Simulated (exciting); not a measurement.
# Br K-edge absorption of TlBr, all-electron BSE

Wanted: the near-edge spectrum and the bound core excitons at the Br K edge of TlBr.

Method: X-ray absorption, core-level Bethe-Salpeter equation, exchange and statically screened direct term, Tamm-Dancoff, all-electron LAPW+lo PBE, in exciting sodium.

## 1. Starting point

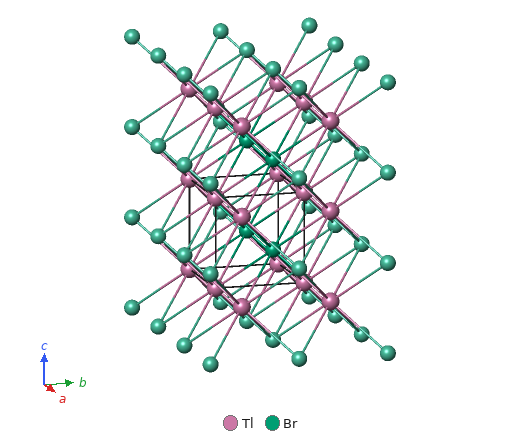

The cell as given, slightly off an axis (thallium pink, bromine teal). 2×1×2 cells are drawn. Some periodic images of atoms are drawn too.

Coordinates:

```cif
data_structure
_symmetry_space_group_name_H-M 'Pm-3m'
_symmetry_Int_Tables_number 221
_cell_length_a 3.9800
_cell_length_b 3.9800
_cell_length_c 3.9800
_cell_angle_alpha 90.000
_cell_angle_beta 90.000
_cell_angle_gamma 90.000
_cell_volume 63.04
loop_
_atom_site_label
_atom_site_type_symbol
_atom_site_symmetry_multiplicity
_atom_site_Wyckoff_symbol
_atom_site_fract_x
_atom_site_fract_y
_atom_site_fract_z
_atom_site_occupancy
Tl1 Tl 1 a 0.00000 0.00000 0.00000 1
Br1 Br 1 b 0.50000 0.50000 0.50000 1
```

Differences between curves are given as r.m.s. difference over r.m.s. height.

## 2. The self-consistent potential

The species files are the program's own, with muffin-tin radii set in the input.

Input file input.xml:

```
<input>
  <title>TlBr</title>
  <structure speciespath="." autormt="false" epslat="1.0e-5">
    <crystal>
      <basevect>7.5211099746 0.0000000000 0.0000000000</basevect>
      <basevect>0.0000000000 7.5211099746 0.0000000000</basevect>
      <basevect>0.0000000000 0.0000000000 7.5211099746</basevect>
    </crystal>
    <species speciesfile="Tl.xml" rmt="2.300">
      <atom coord="0.0000000000 0.0000000000 0.0000000000"/>
    </species>
    <species speciesfile="Br.xml" rmt="2.300">
      <atom coord="0.5000000000 0.5000000000 0.5000000000"/>
    </species>
  </structure>
  <groundstate do="fromscratch" xctype="GGA_PBE" ngridk="4 4 4" rgkmax="7" gmaxvr="14" nempty="8" swidth="0.001" maxscl="100" epsengy="1e-5"/>
</input>
```

Command:

```bash
OMP_NUM_THREADS=1 mpirun -n 2 exciting
```

Numbers of over 12 decimals in the logs are rounded to 6 here.

Output:

```text
EXCITING SODIUM started
********************************************************************************
* Ground-state run starting from atomic densities                              *
********************************************************************************
+ Starting initialization                                                      +
[... lattice and species ...]
 Spin treatment                             :    spin-unpolarised
 Number of Bravais lattice symmetries       :      48
[...]
+ Self-consistent loop stopped                                                 +
 STATE.OUT is written
********************************************************************************
* Groundstate module stopped                                                   *
********************************************************************************
 Total time spent (seconds)                 :        47.78
- CAUTION! Warnings have been written in file WARNING.OUT !                    -
| EXCITING SODIUM stopped                                                      =
[key lines of the parts left out:]
Total energy                               :    -22895.26724631
Fermi energy                               :         0.12935873
```

Elapsed: 50 s, on 2 MPI ranks of Intel Xeon at 2.70GHz, shared host.

The warnings file holds hints only, no warning.

The mesh shows a gap of 1.87 eV. Core levels (Dirac, from the valence top):

| atom | level | energy (eV) |
| --- | --- | --- |
| Br | 2s1/2 | -1724.9 |
| Br | 2p1/2 | -1552.5 |
| Br | 2p3/2 | -1505.0 |
| Br | 3s1/2 | -230.6 |
| Br | 3p1/2 | -170.7 |
| Br | 3p3/2 | -163.9 |

## 3. A richer basis for the empty states

Each species file gets more local orbitals, built from u and its energy derivative at 0.15 Ha and u at 0.9 Ha.

input.xml is that of step 2.

Input file SPECIES.xml, added lines:

```
<lo l="L">  <!-- L = 0, 1, 2, and 3 from Cs on -->
  <wf matchingOrder="0" trialEnergy="0.1500" searchE="false"/>
  <wf matchingOrder="1" trialEnergy="0.1500" searchE="false"/>
  <wf matchingOrder="0" trialEnergy="0.9000" searchE="false"/>
</lo>
```

Command:

```bash
OMP_NUM_THREADS=1 mpirun -n 2 exciting
```

Output:

```text
EXCITING SODIUM started
********************************************************************************
* Ground-state run starting from atomic densities                              *
********************************************************************************
+ Starting initialization                                                      +
[... lattice and species ...]
 Spin treatment                             :    spin-unpolarised
 Number of Bravais lattice symmetries       :      48
[...]
+ Self-consistent loop stopped                                                 +
 STATE.OUT is written
********************************************************************************
* Groundstate module stopped                                                   *
********************************************************************************
 Total time spent (seconds)                 :        44.89
- CAUTION! Warnings have been written in file WARNING.OUT !                    -
| EXCITING SODIUM stopped                                                      =
[key lines of the parts left out:]
Total energy                               :    -22895.26748169
Fermi energy                               :         0.12949358
```

The job ended after 46 s (2 MPI ranks).

Against the first ground state the total energy moves by -3 meV an atom and the gap by 0.00 eV.

## 4. Screening, kernels and BSE for Br atom 2

The absorber has 8 Tl at 3.45 Å (cubic, site symmetry m-3m).

input.xml, as its differences from that of step 3:

```diff
@@ -15,3 +15,20 @@
   </structure>
-  <groundstate do="fromscratch" xctype="GGA_PBE" ngridk="4 4 4" rgkmax="7" gmaxvr="14" nempty="8" swidth="0.001" maxscl="100" epsengy="1e-5"/>
+  <groundstate do="skip" xctype="GGA_PBE" ngridk="4 4 4" rgkmax="7" gmaxvr="14" nempty="8" swidth="0.001" maxscl="100" epsengy="1e-5"/>
+  <xs xstype="BSE" ngridk="4 4 4" ngridq="4 4 4" vkloff="0.097 0.273 0.493" rgkmax="7" nempty="27" gqmax="3" lmaxapwwf="5" lmaxemat="2" broad="0.04630" tevout="true">
+    <energywindow intv="488.623 490.240" points="439"/>
+    <screening screentype="full" nempty="48"/>
+    <BSE xas="true" xasspecies="2" xasatom="1" xasedge="K" bsetype="singlet" nstlxas="1 23"/>
+    <qpointset>
+      <qpoint>0 0 0</qpoint>
+    </qpointset>
+    <plan>
+      <doonly task="xsgeneigvec"/>
+      <doonly task="writepmatxs"/>
+      <doonly task="scrgeneigvec"/>
+      <doonly task="scrwritepmat"/>
+      <doonly task="screen"/>
+      <doonly task="scrcoulint"/>
+      <doonly task="exccoulint"/>
+    </plan>
+  </xs>
 </input>
```

Input file input.xml for the last start (plan only):

```
  <plan>
    <doonly task="bse"/>
  </plan>
```

Command:

```bash
OMP_NUM_THREADS=1 mpirun -n 2 exciting
OMP_NUM_THREADS=2 exciting
```

Output:

```text
| EXCITING SODIUM started for task xsgeneigvec ( 301)                          =
One-shot GS runs for BSE calculations
One-shot GS runs for k+qmt/2 grids
Info(xsgeneigvec): Generating eigenvectors for Q-point      1
Info(xsgeneigvec): Generation of eigenvectors finished
| EXCITING SODIUM started for task writepmatxs ( 320)                          =
Info(writepmatxs): Momentum matrix elements finished
| EXCITING SODIUM started for task scrgeneigvec ( 401)                         =
One-shot GS runs for BSE calculations
One-shot GS runs for k+qmt/2 grids
[...]
Info(setup_bse_block): Setting up RR part of hamiltonian
Info(setup_bse_block): Singlet spin state
Info(bse): Diagonalizing RR Hamiltonian (TDA)
Info(bse): Invoking Lapack routine ZHEEVR
      2944 eigen solutions found in the interval:
         i1=       1 i2=    2944
Info(bse): Writing excition energies and oscillator strengths to text file.
Info(makespectrum_dist): Making spectrum using formula for coupling with time reversed AR basis.
Info(makespectrum_dist): Using formalism for vanishing momentum transfer.
Info(writederived): Writing quantities derived from the macroscopic dielectric function.
Info(bselauncher): Spectrum finished for iqmt=  1
Info(bselauncher): All done for BSE type singlet
```

The job ended after 27 min (2 MPI ranks).

Wall time by task: xsgeneigvec 11 s, writepmatxs 18 s, scrgeneigvec 6.1 s, scrwritepmat 5.8 s, screen 2.4 min, scrcoulint 6.1 min, exccoulint 17 min, bse 50 s.

The Br K spectrum of Br atom 2 (energy from the Kohn–Sham onset, core level to the lowest empty state found on the meshes used, 13308.11 eV; the ground-state mesh sets it, and the shifted mesh has its lowest transition 0.56 eV above it; Im ε scaled to the maximum of the singlet run; cut below the end of the band set):

| E (eV) | Im ε |
| --- | --- |
| -9.0 | 0.03 |
| -8.0 | 0.03 |
| -7.0 | 0.04 |
| -6.0 | 0.05 |
| -5.0 | 0.06 |
| -4.0 | 0.09 |
| -3.0 | 0.12 |
| -2.0 | 0.19 |
| -1.0 | 0.35 |
| 0.0 | 0.68 |
| 1.0 | 0.99 |
| 2.0 | 0.87 |
| 3.0 | 0.68 |
| 4.0 | 0.51 |
| 5.0 | 0.40 |
| 6.0 | 0.44 |
| 7.0 | 0.52 |
| 8.0 | 0.63 |
| 9.0 | 0.65 |
| 10.0 | 0.57 |
| 11.0 | 0.52 |
| 12.0 | 0.55 |
| 13.0 | 0.68 |
| 14.0 | 0.80 |
| 15.0 | 0.77 |
| 16.0 | 0.66 |
| 17.0 | 0.57 |
| 18.0 | 0.50 |
| 19.0 | 0.42 |

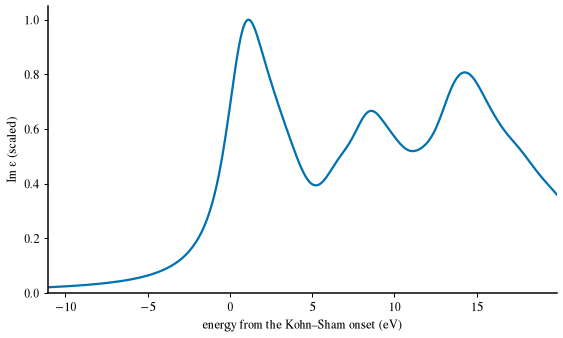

The Br K edge of Br atom 2.

Maxima (height): 1.1 eV (1.00), 8.5 eV (0.67) and 14.3 eV (0.81).

The Hamiltonian has 2944 rows. The lowest groups of eigenvalues and the brightest ones, on the scale above (the program counts from the shifted mesh's onset, 0.56 eV higher). Core spinors bring spin-forbidden partners, so dark means forbidden by spin or by symmetry, and the shifted mesh splits states that symmetry would keep together:

| energy (eV) | states within 10 meV | relative strength |
| --- | --- | --- |
| 0.093 | 2 | 0.068 |
| 0.145 | 2 | 0.012 |
| 0.166 | 2 | 0.026 |
| 0.252 | 4 | 0.72 |
| 0.277 | 2 | 0.069 |
| 0.337 | 2 | 0.0020 |
| 0.658 | 2 | 1.00 |
| 0.700 | 2 | 0.72 |
| 0.931 | 2 | 0.95 |
| 1.066 | 4 | 0.47 |
| 1.381 | 4 | 0.48 |
| 2.615 | 4 | 0.60 |

## 5. Independent particles

input.xml, as its differences from that of step 4:

```diff
@@ -19,3 +19,3 @@
     <screening screentype="full" nempty="48"/>
-    <BSE xas="true" xasspecies="2" xasatom="1" xasedge="K" bsetype="singlet" nstlxas="1 23"/>
+    <BSE xas="true" xasspecies="2" xasatom="1" xasedge="K" bsetype="IP" nstlxas="1 23"/>
     <qpointset>
@@ -24,9 +24,3 @@
     <plan>
-      <doonly task="xsgeneigvec"/>
-      <doonly task="writepmatxs"/>
-      <doonly task="scrgeneigvec"/>
-      <doonly task="scrwritepmat"/>
-      <doonly task="screen"/>
-      <doonly task="scrcoulint"/>
-      <doonly task="exccoulint"/>
+      <doonly task="bse"/>
     </plan>
```

Command:

```bash
OMP_NUM_THREADS=2 exciting
```

Output:

```text
| EXCITING SODIUM started for task bse ( 445)                                  =
Info(bselauncher): Init time:    2.048333
Info(bselauncher): Setting up and diagonalizing BSE Hamiltonian.
Info(bselauncher): Using momentum transfer vectors from list :   1 to  1
Info(bselauncher): Distributing qmt-points over   1 processes.
Info(bselauncher): BSE type: IP
Info(bselauncher): Momentum transfer list index: iqmt=  1
Info(bselauncher): Momentum transfer: vqmtl=   0.000   0.000   0.000
Info(bse): Inspecting occupations...
Info(setranges_modxs): Number of non-reduced k-points:       64
[...]
highest unoccupied state:  41
  Opening gap with a scissor of:      0.000/H      0.000/eV
Info(select_transitions): Number of participating transitions:    2944
Info(bse): Selecting transitions...
Info(bse):bsegap (eV): 13308.670811
Info(bse): IP requested, nothing much to do
Info(bse): Writing excition energies and oscillator strengths to text file.
Info(makespectrum_dist): Making spectrum using formula for coupling with time reversed AR basis.
Info(makespectrum_dist): Using formalism for vanishing momentum transfer.
Info(writederived): Writing quantities derived from the macroscopic dielectric function.
Info(bselauncher): Spectrum finished for iqmt=  1
Info(bselauncher): All done for BSE type IP
```

Elapsed: 3 s, on 2 threads.

Maxima (height): 2.7 eV (0.70), 9.7 eV (0.59) and 16.0 eV (0.85). The spectrum differs from the singlet run by 35 % r.m.s. Moving the earlier curve by +1.6 eV leaves 19 %. The highest maximum lies at 16.0 eV (0.85), against 1.1 eV (1.00).

## 6. Exchange alone

input.xml, as its differences from that of step 5:

```diff
@@ -19,3 +19,3 @@
     <screening screentype="full" nempty="48"/>
-    <BSE xas="true" xasspecies="2" xasatom="1" xasedge="K" bsetype="IP" nstlxas="1 23"/>
+    <BSE xas="true" xasspecies="2" xasatom="1" xasedge="K" bsetype="RPA" nstlxas="1 23"/>
     <qpointset>
```

Command:

```bash
OMP_NUM_THREADS=2 exciting
```

Output:

```text
| EXCITING SODIUM started for task bse ( 445)                                  =
Info(bselauncher): Init time:    1.841208
Info(bselauncher): Setting up and diagonalizing BSE Hamiltonian.
Info(bselauncher): Using momentum transfer vectors from list :   1 to  1
Info(bselauncher): Distributing qmt-points over   1 processes.
Info(bselauncher): BSE type: RPA
Info(bselauncher): Momentum transfer list index: iqmt=  1
Info(bselauncher): Momentum transfer: vqmtl=   0.000   0.000   0.000
Info(bse): Inspecting occupations...
Info(setranges_modxs): Number of non-reduced k-points:       64
[...]
Info(setup_bse_block): Setting up RR part of hamiltonian
Info(setup_bse_block): Using RPA approximation
Info(bse): Diagonalizing RR Hamiltonian (TDA)
Info(bse): Invoking Lapack routine ZHEEVR
      2944 eigen solutions found in the interval:
         i1=       1 i2=    2944
Info(bse): Writing excition energies and oscillator strengths to text file.
Info(makespectrum_dist): Making spectrum using formula for coupling with time reversed AR basis.
Info(makespectrum_dist): Using formalism for vanishing momentum transfer.
Info(writederived): Writing quantities derived from the macroscopic dielectric function.
Info(bselauncher): Spectrum finished for iqmt=  1
Info(bselauncher): All done for BSE type RPA
```

It took 54 s on 2 threads.

Maxima (height): 2.7 eV (0.70), 9.7 eV (0.59) and 16.0 eV (0.85). The spectrum is that of the independent-particle run within 1 %.

## 7. Coarser mesh

Changed against the first singlet run: k mesh from 4×4×4 to 2×2×2.

input.xml, as its differences from that of step 6:

```diff
@@ -16,6 +16,6 @@
   <groundstate do="skip" xctype="GGA_PBE" ngridk="4 4 4" rgkmax="7" gmaxvr="14" nempty="8" swidth="0.001" maxscl="100" epsengy="1e-5"/>
-  <xs xstype="BSE" ngridk="4 4 4" ngridq="4 4 4" vkloff="0.097 0.273 0.493" rgkmax="7" nempty="27" gqmax="3" lmaxapwwf="5" lmaxemat="2" broad="0.04630" tevout="true">
+  <xs xstype="BSE" ngridk="2 2 2" ngridq="2 2 2" vkloff="0.097 0.273 0.493" rgkmax="7" nempty="27" gqmax="3" lmaxapwwf="5" lmaxemat="2" broad="0.04630" tevout="true">
     <energywindow intv="488.623 490.240" points="439"/>
     <screening screentype="full" nempty="48"/>
-    <BSE xas="true" xasspecies="2" xasatom="1" xasedge="K" bsetype="RPA" nstlxas="1 23"/>
+    <BSE xas="true" xasspecies="2" xasatom="1" xasedge="K" bsetype="singlet" nstlxas="1 23"/>
     <qpointset>
@@ -24,3 +24,9 @@
     <plan>
-      <doonly task="bse"/>
+      <doonly task="xsgeneigvec"/>
+      <doonly task="writepmatxs"/>
+      <doonly task="scrgeneigvec"/>
+      <doonly task="scrwritepmat"/>
+      <doonly task="screen"/>
+      <doonly task="scrcoulint"/>
+      <doonly task="exccoulint"/>
     </plan>
```

Input file input.xml for the last start (plan only):

```
  <plan>
    <doonly task="bse"/>
  </plan>
```

Command:

```bash
OMP_NUM_THREADS=1 mpirun -n 2 exciting
OMP_NUM_THREADS=2 exciting
```

Output:

```text
| EXCITING SODIUM started for task xsgeneigvec ( 301)                          =
One-shot GS runs for BSE calculations
One-shot GS runs for k+qmt/2 grids
Info(xsgeneigvec): Generating eigenvectors for Q-point      1
Info(xsgeneigvec): Generation of eigenvectors finished
| EXCITING SODIUM started for task writepmatxs ( 320)                          =
Info(writepmatxs): Momentum matrix elements finished
| EXCITING SODIUM started for task scrgeneigvec ( 401)                         =
One-shot GS runs for BSE calculations
One-shot GS runs for k+qmt/2 grids
[...]
Info(setup_bse_block): Setting up RR part of hamiltonian
Info(setup_bse_block): Singlet spin state
Info(bse): Diagonalizing RR Hamiltonian (TDA)
Info(bse): Invoking Lapack routine ZHEEVR
       368 eigen solutions found in the interval:
         i1=       1 i2=     368
Info(bse): Writing excition energies and oscillator strengths to text file.
Info(makespectrum_dist): Making spectrum using formula for coupling with time reversed AR basis.
Info(makespectrum_dist): Using formalism for vanishing momentum transfer.
Info(writederived): Writing quantities derived from the macroscopic dielectric function.
Info(bselauncher): Spectrum finished for iqmt=  1
Info(bselauncher): All done for BSE type singlet
```

Run time: 2.9 min. Hardware: 2 MPI ranks.

Wall time by task: xsgeneigvec 6.3 s, writepmatxs 5.3 s, scrgeneigvec 2.6 s, scrwritepmat 4.1 s, screen 12 s, scrcoulint 10 s, exccoulint 2.1 min, bse 2 s.

These settings are cheaper. Against the singlet run the r.m.s. difference is 8 %. The highest maximum lies at 0.7 eV (0.94), against 1.1 eV (1.00). The first bright state moves from 0.09 to 0.42 eV. The lowest bare transition of this run lies at 1.34 eV, against 0.56. A coarse mesh samples few band energies, and it inflates the long-range part of the attraction.

| E (eV) | first run | this run |
| --- | --- | --- |
| -10.0 | 0.02 | 0.02 |
| -9.0 | 0.03 | 0.03 |
| -8.0 | 0.03 | 0.03 |
| -7.0 | 0.04 | 0.04 |
| -6.0 | 0.05 | 0.05 |
| -5.0 | 0.06 | 0.07 |
| -4.0 | 0.09 | 0.09 |
| -3.0 | 0.12 | 0.13 |
| -2.0 | 0.19 | 0.21 |
| -1.0 | 0.35 | 0.39 |
| 0.0 | 0.68 | 0.76 |
| 1.0 | 0.99 | 0.92 |
| 2.0 | 0.87 | 0.82 |
| 3.0 | 0.68 | 0.70 |
| 4.0 | 0.51 | 0.51 |
| 5.0 | 0.40 | 0.41 |
| 6.0 | 0.44 | 0.46 |
| 7.0 | 0.52 | 0.54 |
| 8.0 | 0.63 | 0.64 |
| 9.0 | 0.65 | 0.56 |
| 10.0 | 0.57 | 0.46 |
| 11.0 | 0.52 | 0.47 |
| 12.0 | 0.55 | 0.56 |
| 13.0 | 0.68 | 0.76 |
| 14.0 | 0.80 | 0.88 |
| 15.0 | 0.77 | 0.79 |
| 16.0 | 0.66 | 0.66 |
| 17.0 | 0.57 | 0.59 |
| 18.0 | 0.50 | 0.52 |
| 19.0 | 0.42 | 0.41 |

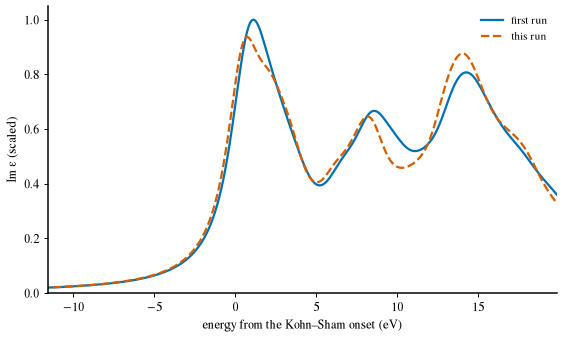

This run beside the first singlet run.

## 8. From independent particles to the full kernel

| level | curve passes 0.15 (eV) | highest maximum (eV) | its height |
| --- | --- | --- | --- |
| IP | -0.8 | 16.0 | 0.85 |
| RPA | -0.8 | 16.0 | 0.85 |
| singlet | -2.5 | 1.1 | 1.00 |

| E (eV) | IP | RPA | singlet |
| --- | --- | --- | --- |
| -9.0 | 0.02 | 0.02 | 0.03 |
| -8.0 | 0.02 | 0.02 | 0.03 |
| -7.0 | 0.03 | 0.03 | 0.04 |
| -6.0 | 0.03 | 0.03 | 0.05 |
| -5.0 | 0.04 | 0.04 | 0.06 |
| -4.0 | 0.05 | 0.05 | 0.09 |
| -3.0 | 0.07 | 0.07 | 0.12 |
| -2.0 | 0.09 | 0.09 | 0.19 |
| -1.0 | 0.14 | 0.14 | 0.35 |
| 0.0 | 0.25 | 0.25 | 0.68 |
| 1.0 | 0.45 | 0.45 | 0.99 |
| 2.0 | 0.66 | 0.66 | 0.87 |
| 3.0 | 0.70 | 0.70 | 0.68 |
| 4.0 | 0.62 | 0.62 | 0.51 |
| 5.0 | 0.45 | 0.45 | 0.40 |
| 6.0 | 0.35 | 0.35 | 0.44 |
| 7.0 | 0.37 | 0.37 | 0.52 |
| 8.0 | 0.44 | 0.44 | 0.63 |
| 9.0 | 0.55 | 0.55 | 0.65 |
| 10.0 | 0.59 | 0.59 | 0.57 |
| 11.0 | 0.52 | 0.52 | 0.52 |
| 12.0 | 0.49 | 0.49 | 0.55 |
| 13.0 | 0.52 | 0.52 | 0.68 |
| 14.0 | 0.64 | 0.64 | 0.80 |
| 15.0 | 0.79 | 0.79 | 0.77 |
| 16.0 | 0.85 | 0.85 | 0.66 |
| 17.0 | 0.82 | 0.82 | 0.57 |
| 18.0 | 0.78 | 0.78 | 0.50 |
| 19.0 | 0.71 | 0.71 | 0.42 |

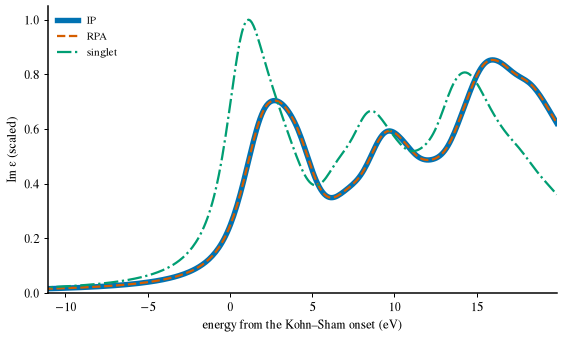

The spectrum at each level.

## 9. What came out

```json
{"absorber and edge": "Br K, atom 2", "surroundings": "8 Tl at 3.45 Å (cubic, site symmetry m-3m)", "first bright state": "0.09 eV from the Kohn–Sham onset, on this mesh", "highest maximum": "1.1 eV", "cost of the BSE run": "27 min on 2 MPI ranks of Intel Xeon at 2.70GHz, shared host; the last task ran on as many threads"}
```

**Reading.** Is a core exciton bound? Undecided on this mesh: the first bright state (over 5 % of the brightest) lies at 0.09 eV from the Kohn–Sham onset and at -0.47 eV from the lowest bare transition of its own mesh. Exchange alone changes the independent-particle spectrum by 0.0 % r.m.s. With 64 k points the binding energies are rough, and fine structure above the first lines is partly noise of the mesh. The kernel cutoff is low for a compact core orbital, so the effect of exchange is a lower bound. The zero comes from the unshifted 4×4×4 ground-state mesh; it is exact only where the band minimum lies on that mesh. The Kohn–Sham onset, 13308 eV, is no photon energy: the scale needs a rigid shift. Bands and screening come from semilocal DFT, whose small gap overscreens. Vibrations and energy-dependent lifetimes are left out. The structure is a published determination, not relaxed.

[Banner, clock and machine lines of the logs are left out without a mark of their own.]

[Logs are printed without paths, hosts, clocks, repeated set-up lines and the standing remarks that a program may print on its own settings, such as how far it seeks lower states.]

[Hosts, paths, dates, database ids (printed as entryN), source tags and the programs' standing remarks are cut or masked in the printed files.]
